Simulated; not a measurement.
# As3Se2: from a guess to a relaxed structure, part 3 of 4

Where does this trial cell of As3Se2 go when cell and atoms are let free?

DFT PBE, scalar-relativistic, plane waves, PAW. The steps go on from the part before.

**4. Relaxation on the finer mesh**

The end of the coarse run is made exact in the group found at a tolerance of 0.06 Å and reduced to its primitive cell.

input.yaml

```yaml
crystal:
  lattice:
    - [4.9188785945, 0.0, 0.0]
    - [-2.4594392972, 4.2598738209, 0.0]
    - [0.0, 0.0, 5.6307776908]
  atoms:
    - { symbol: As, position: [0.6666666667, 0.3333333333, 0.2254399129] }
    - { symbol: As, position: [0.3333333333, 0.6666666667, 0.7745600871] }
    - { symbol: As, position: [0.0, 0.0, 0.0] }
    - { symbol: Se, position: [0.6666666667, 0.3333333333, 0.7740024521] }
    - { symbol: Se, position: [0.3333333333, 0.6666666667, 0.2259975479] }
basis:
  ecutwfc: 420
kpoints:
  mp_grid: { grid: [12, 12, 8] }
hamiltonian:
  xc: pbe
scf:
  occupations: { method: gaussian, width: 0.1 }
output:
  forces: true
  stress: true
  eigenvalues: true
relax:
  adjacent_minimum: "off"
  f_tol: 0.01
  max_steps: 80
  cell: { stress_tol: 0.05 }
```

The run is started by

```bash
> dft run input.yaml --threads 1 --pin off --max-ram 2560MiB --backend cpu --events-out ev --progress --plain --runs-dir out
```

What it wrote:

```text
Warning: RAYON_NUM_THREADS=1 ignored (pool sized by the plan → 1); use --threads N
[... 9 set-up lines as earlier in the session ...]
Crystal: 5 atoms, lattice volume = 117.986 Å³
Basis set: ecut = 420 eV, 2317 PW (Γ), exchange–correlation on 72×72×80 points (8 copies of the dense FFT grid, shifted against one another)
Bands: 47, of which v1, the nominal top of the filled ones, is band 39 counted from 1 (38 counted from 0)
[... 2 set-up lines as earlier in the session ...]
k-points: 131 of 1152
[... 8 set-up lines as earlier in the session ...]
SCF iter   1: F=—  HF=-25504.662798 eV  |F-HF|=—  |Δ(HF+E_count)|=         —  Δρ=3.48e-3  dr2=1.83e-2  ethr=1.77e-3  ⟨swp⟩=7.0  Hψ=23131  notcnv=0  defer=1
preconditioner: auto → LDOS  [metal: Δε(μ)=0.004 eV  Ē_g=9.336 eV  σ=0.100 eV  W_gap=0.03  n_scr=22 (ndim 8)  ℏωp=17.8 eV  f_vac=0.091  D(μ)=2.42/eV (n_scr^D=20)  β→1.0]
SCF iter   2: F=—  HF=-25504.660985 eV  |F-HF|=—  |Δ(HF+E_count)|=   1.81e-3  Δρ=8.36e-4  dr2=1.52e-3  ethr=2.37e-5  ⟨swp⟩=2.0  Hψ=9093  notcnv=0  defer=172
SCF iter   3: F=—  HF=-25504.660809 eV  |F-HF|=—  |Δ(HF+E_count)|=   1.76e-4  Δρ=3.90e-4  dr2=4.22e-4  ethr=1.98e-6  ⟨swp⟩=2.0  Hψ=9679  notcnv=0  defer=172
SCF iter   4: F=—  HF=-25504.660690 eV  |F-HF|=—  |Δ(HF+E_count)|=   1.19e-4  Δρ=9.11e-5  dr2=1.40e-5  ethr=5.48e-7  ⟨swp⟩=2.0  Hψ=9667  notcnv=0  defer=172
SCF iter   5: F=—  HF=-25504.660692 eV  |F-HF|=—  |Δ(HF+E_count)|=   2.32e-6  Δρ=2.59e-5  dr2=1.27e-6  ethr=1.82e-8  ⟨swp⟩=2.0  Hψ=9671  notcnv=0  defer=172
SCF iter   6: F=-25504.660692 eV  HF=-25504.660692 eV  |F-HF|=2.99e-9  |Δ(HF+E_count)|=   1.01e-7  Δρ=4.67e-6  dr2=2.57e-8  ethr=1.30e-10  ⟨swp⟩=7.4  Hψ=28455  notcnv=0
SCF 1 converged in 6 iterations: F = -25504.660692 eV  dr2 = 2.57e-8
relax step   1: F+E_penalty+E_count = -25504.66069203 eV  Δ(F+E_penalty+E_count) = +0.000e0 eV  max|allowed force component| = 2.403e-1 eV/Å  Δτ_max = 0.0000 Å  P = +0.019 GPa  Ω = 117.986 Å³  (6 SCF iters, dr2 threshold 1.00e-7 eV, accepted)
Crystal: 5 atoms, lattice volume = 120.546 Å³
Basis set: ecut = 420 eV, 2341 PW (Γ), exchange–correlation on 72×72×80 points (8 copies of the dense FFT grid, shifted against one another)
[... 2 set-up lines as earlier in the session ...]
iter 1 solved again at ethr=1.32e-5 eV; its pass at ethr=3.10e-3 eV (dr2=1.01e-2 eV) is discarded
SCF iter   1: F=—  HF=-25504.684089 eV  |F-HF|=—  |Δ(HF+E_count)|=         —  Δρ=2.78e-3  dr2=9.44e-3  ethr=1.32e-5  ⟨swp⟩=2.0  Hψ=27515  notcnv=0
preconditioner: auto → LDOS  [metal: Δε(μ)=0.012 eV  Ē_g=9.313 eV  σ=0.100 eV  W_gap=0.07  n_scr=22 (ndim 8)  ℏωp=17.6 eV  f_vac=0.102  D(μ)=1.88/eV (n_scr^D=8)  β→1.0]
SCF iter   2: F=—  HF=-25504.684514 eV  |F-HF|=—  |Δ(HF+E_count)|=   4.25e-4  Δρ=1.81e-3  dr2=9.47e-3  ethr=1.23e-5  ⟨swp⟩=2.0  Hψ=12169  notcnv=0
SCF iter   3: F=—  HF=-25504.681864 eV  |F-HF|=—  |Δ(HF+E_count)|=   2.65e-3  Δρ=2.49e-4  dr2=6.73e-5  ethr=1.23e-5  ⟨swp⟩=2.0  Hψ=7975  notcnv=0
SCF iter   4: F=—  HF=-25504.681907 eV  |F-HF|=—  |Δ(HF+E_count)|=   4.29e-5  Δρ=6.12e-5  dr2=5.26e-6  ethr=8.74e-8  ⟨swp⟩=2.0  Hψ=11223  notcnv=0
SCF iter   5: F=-25504.681909 eV  HF=-25504.681909 eV  |F-HF|=1.72e-7  |Δ(HF+E_count)|=   2.06e-6  Δρ=1.50e-5  dr2=2.56e-7  ethr=6.49e-10  ⟨swp⟩=7.1  Hψ=27301  notcnv=0
SCF 2 converged in 5 iterations: F = -25504.681909 eV  dr2 = 2.56e-7
relax step   2: F+E_penalty+E_count = -25504.68190876 eV  Δ(F+E_penalty+E_count) = -2.122e-2 eV  max|allowed force component| = 1.966e-1 eV/Å  Δτ_max = 0.0578 Å  P = -0.278 GPa  Ω = 120.546 Å³  energy of the carried Pulay correction = -2.567e-4 eV  (5 SCF iters, dr2 threshold 5.00e-7 eV, accepted)
Crystal: 5 atoms, lattice volume = 122.923 Å³
Basis set: ecut = 420 eV, 2401 PW (Γ), exchange–correlation on 72×72×80 points (8 copies of the dense FFT grid, shifted against one another)
iter 1 solved again at ethr=2.60e-5 eV; its pass at ethr=3.10e-3 eV (dr2=2.00e-2 eV) is discarded
SCF iter   1: F=—  HF=-25504.656509 eV  |F-HF|=—  |Δ(HF+E_count)|=         —  Δρ=4.69e-3  dr2=1.88e-2  ethr=2.60e-5  ⟨swp⟩=1.0  Hψ=28046  notcnv=0
preconditioner: auto → LDOS  [metal: Δε(μ)=0.004 eV  Ē_g=9.440 eV  σ=0.100 eV  W_gap=0.02  n_scr=22 (ndim 8)  ℏωp=17.4 eV  f_vac=0.121  D(μ)=2.63/eV (n_scr^D=20)  β→1.0]
SCF iter   2: F=—  HF=-25504.654001 eV  |F-HF|=—  |Δ(HF+E_count)|=   2.51e-3  Δρ=1.40e-3  dr2=4.80e-3  ethr=2.44e-5  ⟨swp⟩=2.0  Hψ=12141  notcnv=0
SCF iter   3: F=—  HF=-25504.653150 eV  |F-HF|=—  |Δ(HF+E_count)|=   8.51e-4  Δρ=5.91e-4  dr2=6.28e-4  ethr=6.23e-6  ⟨swp⟩=2.0  Hψ=11258  notcnv=0
SCF iter   4: F=—  HF=-25504.653090 eV  |F-HF|=—  |Δ(HF+E_count)|=   6.04e-5  Δρ=1.51e-4  dr2=3.93e-5  ethr=8.15e-7  ⟨swp⟩=2.0  Hψ=9902  notcnv=0
SCF iter   5: F=—  HF=-25504.653094 eV  |F-HF|=—  |Δ(HF+E_count)|=   4.39e-6  Δρ=4.73e-5  dr2=3.78e-6  ethr=5.10e-8  ⟨swp⟩=2.0  Hψ=7807  notcnv=0
SCF iter   6: F=-25504.653096 eV  HF=-25504.653095 eV  |F-HF|=7.61e-8  |Δ(HF+E_count)|=   1.41e-6  Δρ=8.97e-6  dr2=1.06e-7  ethr=6.49e-10  ⟨swp⟩=6.9  Hψ=26857  notcnv=0
SCF 3 converged in 6 iterations: F = -25504.653096 eV  dr2 = 1.06e-7
relax step   3: F+E_penalty+E_count = -25504.65309551 eV  Δ(F+E_penalty+E_count) = +2.881e-2 eV  max|allowed force component| = 4.937e-1 eV/Å  Δτ_max = 0.0788 Å  P = +1.534 GPa  Ω = 122.923 Å³  energy of the carried Pulay correction = -4.901e-4 eV  (6 SCF iters, dr2 threshold 5.00e-7 eV, rejected (line search))
Crystal: 5 atoms, lattice volume = 122.081 Å³
iter 1 solved again at ethr=1.32e-5 eV; its pass at ethr=3.10e-3 eV (dr2=1.01e-2 eV) is discarded
SCF iter   1: F=—  HF=-25504.692352 eV  |F-HF|=—  |Δ(HF+E_count)|=         —  Δρ=3.41e-3  dr2=1.03e-2  ethr=1.32e-5  ⟨swp⟩=1.8  Hψ=24115  notcnv=0
preconditioner: auto → LDOS  [metal: Δε(μ)=0.019 eV  Ē_g=9.318 eV  σ=0.100 eV  W_gap=0.10  n_scr=22 (ndim 8)  ℏωp=17.5 eV  f_vac=0.111  D(μ)=1.91/eV (n_scr^D=8)  β→1.0]
SCF iter   2: F=—  HF=-25504.691417 eV  |F-HF|=—  |Δ(HF+E_count)|=   9.35e-4  Δρ=1.34e-3  dr2=5.27e-3  ethr=1.32e-5  ⟨swp⟩=2.0  Hψ=12093  notcnv=0
SCF iter   3: F=—  HF=-25504.690159 eV  |F-HF|=—  |Δ(HF+E_count)|=   1.26e-3  Δρ=4.65e-4  dr2=4.60e-4  ethr=6.84e-6  ⟨swp⟩=3.0  Hψ=11374  notcnv=0
SCF iter   4: F=—  HF=-25504.690115 eV  |F-HF|=—  |Δ(HF+E_count)|=   4.42e-5  Δρ=1.06e-4  dr2=1.66e-5  ethr=5.97e-7  ⟨swp⟩=3.0  Hψ=11337  notcnv=0
SCF iter   5: F=—  HF=-25504.690134 eV  |F-HF|=—  |Δ(HF+E_count)|=   1.86e-5  Δρ=3.21e-5  dr2=1.38e-6  ethr=2.16e-8  ⟨swp⟩=2.0  Hψ=7914  notcnv=0
SCF iter   6: F=—  HF=-25504.690135 eV  |F-HF|=—  |Δ(HF+E_count)|=   8.47e-7  Δρ=6.21e-6  dr2=5.75e-8  ethr=1.79e-9  ⟨swp⟩=2.0  Hψ=11226  notcnv=0
SCF iter   7: F=—  HF=-25504.690135 eV  |F-HF|=—  |Δ(HF+E_count)|=   3.45e-9  Δρ=2.10e-6  dr2=3.21e-9  ethr=7.47e-11  ⟨swp⟩=2.0  Hψ=11227  notcnv=0
SCF iter   8: F=—  HF=-25504.690135 eV  |F-HF|=—  |Δ(HF+E_count)|=   5.90e-9  Δρ=3.62e-7  dr2=1.15e-10  ethr=4.17e-12  ⟨swp⟩=2.0  Hψ=7956  notcnv=0
SCF iter   9: F=-25504.690135 eV  HF=-25504.690135 eV  |F-HF|=7.28e-12  |Δ(HF+E_count)|=  2.76e-10  Δρ=1.04e-7  dr2=1.65e-11  ethr=1.00e-12  ⟨swp⟩=4.9  Hψ=22293  notcnv=0
SCF 4 converged in 9 iterations: F = -25504.690135 eV  dr2 = 1.65e-11
relax step   4: F+E_penalty+E_count = -25504.69013458 eV  Δ(F+E_penalty+E_count) = -8.226e-3 eV  max|allowed force component| = 4.814e-2 eV/Å  Δτ_max = 0.0383 Å  P = -0.185 GPa  Ω = 122.081 Å³  energy of the carried Pulay correction = -4.079e-4 eV  (9 SCF iters, accepted)
Crystal: 5 atoms, lattice volume = 121.871 Å³
iter 1 solved again at ethr=4.18e-7 eV; its pass at ethr=3.10e-3 eV (dr2=3.21e-4 eV) is discarded
SCF iter   1: F=—  HF=-25504.690623 eV  |F-HF|=—  |Δ(HF+E_count)|=         —  Δρ=5.03e-4  dr2=3.21e-4  ethr=4.18e-7  ⟨swp⟩=2.4  Hψ=26130  notcnv=0
preconditioner: auto → LDOS  [metal: Δε(μ)=0.014 eV  Ē_g=9.339 eV  σ=0.100 eV  W_gap=0.08  n_scr=22 (ndim 8)  ℏωp=17.5 eV  f_vac=0.111  D(μ)=1.92/eV (n_scr^D=8)  β→1.0]
SCF iter   2: F=—  HF=-25504.690630 eV  |F-HF|=—  |Δ(HF+E_count)|=   7.43e-6  Δρ=3.24e-4  dr2=3.10e-4  ethr=4.17e-7  ⟨swp⟩=2.0  Hψ=11238  notcnv=0
SCF iter   3: F=—  HF=-25504.690540 eV  |F-HF|=—  |Δ(HF+E_count)|=   9.02e-5  Δρ=4.43e-5  dr2=2.52e-6  ethr=4.03e-7  ⟨swp⟩=2.6  Hψ=10028  notcnv=0
SCF iter   4: F=—  HF=-25504.690558 eV  |F-HF|=—  |Δ(HF+E_count)|=   1.84e-5  Δρ=9.13e-6  dr2=1.68e-7  ethr=3.28e-9  ⟨swp⟩=2.0  Hψ=9909  notcnv=0
SCF iter   5: F=-25504.690558 eV  HF=-25504.690558 eV  |F-HF|=5.28e-9  |Δ(HF+E_count)|=   6.04e-9  Δρ=2.67e-6  dr2=1.52e-8  ethr=1.88e-10  ⟨swp⟩=5.0  Hψ=23896  notcnv=0
SCF 5 converged in 5 iterations: F = -25504.690558 eV  dr2 = 1.52e-8
relax step   5: F+E_penalty+E_count = -25504.69055824 eV  Δ(F+E_penalty+E_count) = -4.237e-4 eV  max|allowed force component| = 1.864e-2 eV/Å  Δτ_max = 0.0103 Å  P = +0.109 GPa  Ω = 121.871 Å³  energy of the carried Pulay correction = -3.873e-4 eV  (5 SCF iters, dr2 threshold 1.45e-7 eV, accepted)
Crystal: 5 atoms, lattice volume = 122.027 Å³
iter 1 solved again at ethr=1.87e-8 eV; its pass at ethr=3.10e-3 eV (dr2=1.44e-5 eV) is discarded
SCF iter   1: F=—  HF=-25504.690607 eV  |F-HF|=—  |Δ(HF+E_count)|=         —  Δρ=8.59e-5  dr2=1.32e-5  ethr=1.87e-8  ⟨swp⟩=2.0  Hψ=25883  notcnv=0
preconditioner: auto → LDOS  [metal: Δε(μ)=0.013 eV  Ē_g=9.332 eV  σ=0.100 eV  W_gap=0.07  n_scr=22 (ndim 8)  ℏωp=17.5 eV  f_vac=0.112  D(μ)=1.92/eV (n_scr^D=8)  β→1.0]
SCF iter   2: F=—  HF=-25504.690623 eV  |F-HF|=—  |Δ(HF+E_count)|=   1.55e-5  Δρ=3.58e-5  dr2=3.91e-6  ethr=1.72e-8  ⟨swp⟩=3.0  Hψ=11489  notcnv=0
SCF iter   3: F=—  HF=-25504.690622 eV  |F-HF|=—  |Δ(HF+E_count)|=   1.06e-6  Δρ=1.29e-5  dr2=4.16e-7  ethr=5.08e-9  ⟨swp⟩=2.0  Hψ=9909  notcnv=0
SCF iter   4: F=-25504.690622 eV  HF=-25504.690622 eV  |F-HF|=1.78e-9  |Δ(HF+E_count)|=   1.06e-7  Δρ=2.46e-6  dr2=1.06e-8  ethr=7.25e-11  ⟨swp⟩=3.0  Hψ=26597  notcnv=0
SCF 6 converged in 4 iterations: F = -25504.690622 eV  dr2 = 1.06e-8
relax step   6: F+E_penalty+E_count = -25504.69062157 eV  Δ(F+E_penalty+E_count) = -6.332e-5 eV  max|allowed force component| = 2.875e-4 eV/Å  Δτ_max = 0.0010 Å  P = +0.003 GPa  Ω = 122.027 Å³  energy of the carried Pulay correction = -4.026e-4 eV  (4 SCF iters, dr2 threshold 5.58e-8 eV, accepted)
[... 1 set-up line as earlier in the session ...]
iter 1 solved again at ethr=5.08e-8 eV; its pass at ethr=3.10e-3 eV (dr2=3.91e-5 eV) is discarded
SCF iter   1: F=—  HF=-25504.683664 eV  |F-HF|=—  |Δ(HF+E_count)|=         —  Δρ=4.84e-4  dr2=8.07e-6  ethr=5.08e-8  ⟨swp⟩=3.1  Hψ=40409  notcnv=0
preconditioner: auto → LDOS  [metal: Δε(μ)=0.013 eV  Ē_g=9.333 eV  σ=0.100 eV  W_gap=0.07  n_scr=22 (ndim 8)  ℏωp=17.5 eV  f_vac=0.112  D(μ)=1.92/eV (n_scr^D=8)  β→1.0]
SCF iter   2: F=—  HF=-25504.691046 eV  |F-HF|=—  |Δ(HF+E_count)|=   7.38e-3  Δρ=2.25e-5  dr2=2.90e-6  ethr=1.05e-8  ⟨swp⟩=3.9  Hψ=11549  notcnv=0
SCF iter   3: F=—  HF=-25504.691041 eV  |F-HF|=—  |Δ(HF+E_count)|=   4.50e-6  Δρ=1.70e-5  dr2=3.73e-7  ethr=3.77e-9  ⟨swp⟩=2.0  Hψ=9902  notcnv=0
SCF iter   4: F=—  HF=-25504.691045 eV  |F-HF|=—  |Δ(HF+E_count)|=   3.87e-6  Δρ=5.09e-6  dr2=8.74e-8  ethr=4.84e-10  ⟨swp⟩=2.0  Hψ=9909  notcnv=0
SCF iter   5: F=—  HF=-25504.691045 eV  |F-HF|=—  |Δ(HF+E_count)|=   2.35e-7  Δρ=2.06e-6  dr2=1.41e-8  ethr=1.13e-10  ⟨swp⟩=2.0  Hψ=7213  notcnv=0
SCF iter   6: F=—  HF=-25504.691045 eV  |F-HF|=—  |Δ(HF+E_count)|=   4.50e-8  Δρ=4.65e-7  dr2=1.07e-9  ethr=1.83e-11  ⟨swp⟩=2.0  Hψ=8599  notcnv=0
SCF iter   7: F=-25504.691045 eV  HF=-25504.691045 eV  |F-HF|=3.64e-12  |Δ(HF+E_count)|=   1.75e-9  Δρ=6.61e-8  dr2=1.05e-11  ethr=1.00e-12  ⟨swp⟩=3.1  Hψ=24366  notcnv=0
SCF 7 converged in 7 iterations: F = -25504.691045 eV  dr2 = 1.05e-11
relax step   7: F+E_penalty+E_count = -25504.69104520 eV  Δ(F+E_penalty+E_count) = -4.236e-4 eV  max|allowed force component| = 2.297e-4 eV/Å  Δτ_max = 0.0000 Å  P = +0.004 GPa  Ω = 122.027 Å³  stress off target by 1.33e-2 GPa  SCF on the basis re-selected at this cell (its energy is not comparable with the rows above)  (7 SCF iters)
basis re-selected at this cell: Δ(F+E_penalty+E_count) = -4.236e-4 eV, ΔP = +0.001 GPa vs the last step (what re-selecting the basis moved, of the pressure what is left beyond the Pulay correction that the steps carried, after the strain that the cell walked since its last selection, with what the two solves' SCF thresholds leave and, on support functions, any second-order correction that the steps lacked; it is no measure of the basis error at this ecutwfc). This SCF's stress stands 1.33e-2 GPa from its target on what of the cell is left free (relax.cell.stress_tol is 5.00e-2 GPa) and its largest allowed force component is 2.30e-4 eV/Å (relax.f_tol is 1.00e-2 eV/Å): within both
SCF converged after 7 iterations
Free energy (F): -25504.691045 eV
Harris-Foulkes:  -25504.691045 eV  (|F-HF|=3.64e-12)
Internal energy: -25504.681426 eV  (E = F + TS)
E sigma→0 (E₀):  -25504.686236 eV
Entropy (-TS):   -0.009619 eV (-1.924 meV/atom)
Fermi energy:    8.947335 eV
--- Per-component energies (eV) ---
  E_band       = -1550.786086
  E_kinetic    = 537.972492
  E_local      = -10880.793141  (includes V_loc(G=0)·N_el)
  E_nonlocal   = -3202.128571
  E_hartree    = 5643.831942
  E_xc         = -443.681923
  E_vxc        = -430.572616  (∫ρ·V_xc dr)
  E_paw        = -9325.700322  (= ΣΔE_a)
  E_vpaw       = 1137.072926  (= ΣTr[D̂ρ^β])
  E_aug_tail   = -0.001132  (compensation charges beyond the density's cutoff)
  E_ewald      = -7834.180772
  E_smearing   = -0.009619  (= −TS)
  E_closure    = 0.000000  (closes the sum)
  Σ components = -25504.691045   (vs F -25504.691045, Δ=0.00e0)
--- Forces (eV/Å), atoms counted from 1 ---
  atom   1  As     0.00000000     0.00000000    -0.00019261
  atom   2  As    -0.00000000    -0.00000000     0.00019261
  atom   3  As     0.00000000     0.00000000     0.00000000
  atom   4  Se     0.00000000     0.00000000    -0.00022970
  atom   5  Se    -0.00000000    -0.00000000     0.00022970
  max |Σ_I F_I| component: 4.63e-18 eV/Å
--- Stress (GPa, compression-positive) ---
       -0.000759      -0.000000       0.000000
       -0.000000      -0.000759       0.000000
        0.000000       0.000000       0.013251
  P = ⅓ Tr σ = 0.0039 GPa (0.039 kbar)
--- Band table (eV; the first three rows and the last of 131) ---
  k-point 0: bands = ["-39.7648", "-39.7646", "-39.7555", "-39.7555", "-39.7551", "-39.7551", "-39.7344", "-39.7344", "-39.7344", "-39.7344", "-27.4556", "-27.4541", "-27.4476", "-27.4476", "-27.4455", "-27.4455", "-27.4359", "-27.4359", "-27.4354", "-27.4354", "-27.3500", "-27.3500", "-27.2722", "-27.2722", "-27.2484", "-6.7783", "-4.4319", "-1.7878", "-1.0005", "0.6706", "2.9239", "3.7604", "3.7604", "4.9929", "4.9929", "5.5465", "6.3956", "6.3956", "8.4096", "9.7088", "9.7088", "12.0830", "12.1316", "12.1316", "13.9638", "13.9638", "14.1032"]
  k-point 1: bands = ["-39.7648", "-39.7646", "-39.7555", "-39.7555", "-39.7551", "-39.7551", "-39.7344", "-39.7344", "-39.7344", "-39.7344", "-27.4556", "-27.4541", "-27.4476", "-27.4476", "-27.4455", "-27.4455", "-27.4359", "-27.4359", "-27.4354", "-27.4354", "-27.3500", "-27.3500", "-27.2722", "-27.2722", "-27.2484", "-6.7532", "-4.4697", "-1.8446", "-0.9836", "0.5870", "3.1468", "3.7925", "3.7925", "5.0004", "5.0004", "5.7755", "6.3223", "6.3223", "8.3642", "9.6033", "9.6033", "11.3747", "12.2305", "12.2305", "13.7147", "14.1957", "14.1957"]
  k-point 2: bands = ["-39.7647", "-39.7646", "-39.7555", "-39.7555", "-39.7551", "-39.7551", "-39.7344", "-39.7344", "-39.7344", "-39.7344", "-27.4556", "-27.4541", "-27.4475", "-27.4475", "-27.4456", "-27.4456", "-27.4359", "-27.4359", "-27.4354", "-27.4354", "-27.3500", "-27.3500", "-27.2722", "-27.2722", "-27.2484", "-6.6886", "-4.5698", "-1.9347", "-0.9859", "0.4103", "3.7566", "3.8774", "3.8774", "5.0143", "5.0143", "6.1485", "6.1485", "6.3571", "8.2398", "9.3765", "9.3765", "10.0534", "12.4397", "12.4397", "12.7042", "14.8432", "14.8432"]
  k-point 130: bands = ["-39.7646", "-39.7646", "-39.7555", "-39.7553", "-39.7553", "-39.7551", "-39.7345", "-39.7344", "-39.7344", "-39.7343", "-27.4549", "-27.4549", "-27.4471", "-27.4464", "-27.4464", "-27.4455", "-27.4360", "-27.4360", "-27.4357", "-27.4351", "-27.3501", "-27.3501", "-27.2724", "-27.2724", "-27.2482", "-5.2448", "-5.2448", "-2.1613", "-2.1220", "-2.1220", "3.8640", "4.7451", "5.4460", "5.4460", "5.8922", "5.8922", "8.2485", "8.2485", "9.1529", "9.2221", "9.2221", "10.8706", "11.2130", "11.2130", "12.3080", "14.5900", "14.6525"]
--- Relaxed structure (6 steps of the walk, 5 accepted, 1 SCFs on fresh bases) ---
  F+E_penalty+E_count = -25504.69104520 eV   max|allowed force component| = 2.297e-4 eV/Å   (the final SCF, on the basis selected at the relaxed cell)
  cell:  # Å, volume = 122.0271 Å³
    - [4.961386623089041, -2.9116951856621815e-11, -6.156554464116264e-19]
    - [-2.4806933115193046, 4.296686853605958, -1.6820019595063994e-18]
    - [-7.047579822063647e-19, -2.6301925965104517e-18, 5.7242615761284075]
  atoms:
    - { symbol: As, position: [0.6666666666666666, 0.33333333333333326, 0.21665134454091983] }
    - { symbol: As, position: [0.33333333333333337, 0.6666666666666666, 0.7833486554590803] }
    - { symbol: As, position: [-3.325491762261334e-34, 1.17736880794077e-35, -5.3913797518937434e-20] }
    - { symbol: Se, position: [0.6666666666666666, 0.33333333333333326, 0.7869369284445823] }
    - { symbol: Se, position: [0.33333333333333337, 0.6666666666666666, 0.21306307155541795] }
```

Run time: 5.2 min. Hardware: 1 thread of Arm Neoverse V2, shared host; peak memory 0.75 GiB.

Relaxation path:

```csv
step,E - E(step 1) (eV/cell),largest force component (eV/Å),pressure (GPa),volume (Å³)
1,0.0000,0.2403,0.02,117.99
2,-0.0212,0.1966,-0.28,120.55
3,0.0076,0.4937,1.53,122.92
4,-0.0294,0.0481,-0.18,122.08
5,-0.0299,0.0186,0.11,121.87
6,-0.0299,0.0003,0.00,122.03
7,-0.0304,0.0002,0.00,122.03
```

Step 1 is the start. Step 7 repeats the geometry before it on a plane-wave basis chosen anew for that cell, so its energy need not be comparable with the rows above. Step 3 was tried and not accepted.

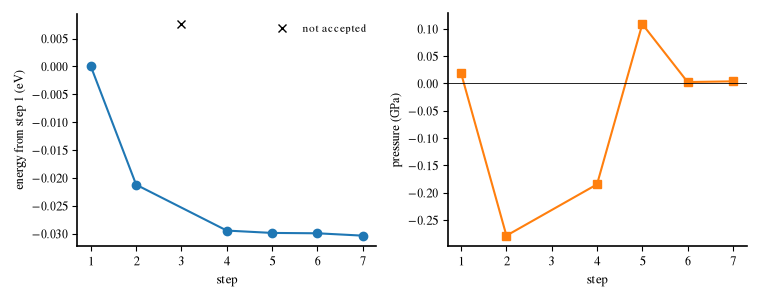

Energy and pressure along the relaxation.

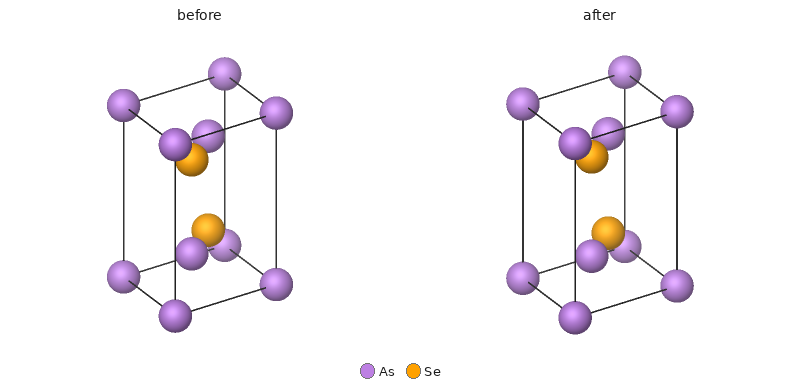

The structure before (left) and after (right) the relaxation, drawn at the same scale.

|  | before | after | change |
| --- | --- | --- | --- |
| a (Å) | 4.919 | 4.961 | +0.9 % |
| b (Å) | 4.919 | 4.961 | +0.9 % |
| c (Å) | 5.631 | 5.724 | +1.7 % |
| volume (Å³/atom) | 23.60 | 24.41 | +3.4 % |
| shortest distance (Å) | 2.542 | 2.460 | -3.2 % |
| space group (0.01 Å) | P-3m1 | P-3m1 | same |

Forces and stress were held to the start's 12 operations: a distortion of lower symmetry was not tested.

[end of part 3 of 4]
